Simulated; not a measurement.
# InSe: crystal structure

InSe in the hexagonal space group P6₃/mmc; a = 3.953 Å and c = 16.304 Å. Cell and atoms were relaxed with PBEsol with D3(BJ) dispersion.

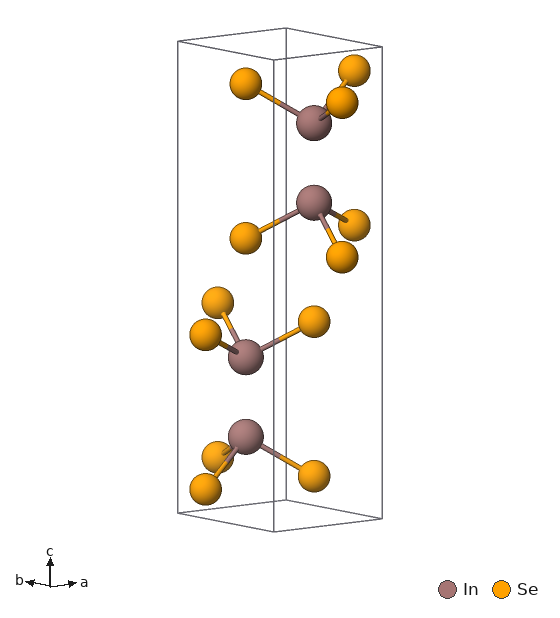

Thin lines mark the conventional cell. Atoms beyond the cell are drawn where they complete the neighbours of those inside.

Around each In lie three Se, 2.62 Å away. Each Se is bound to three In. The bonds drawn link the atoms into layers; none run from one layer to the next.

The conventional cell holds 4 formula units in 220.6 Å³, which makes a density of 5.83 g/cm³.

Measured cost: 37 s on 4 threads of Arm Neoverse V2, shared host (cell relaxation, PBEsol+D3(BJ), InSe, 8 atoms, k-mesh 9×9×2, cutoff 420 eV).
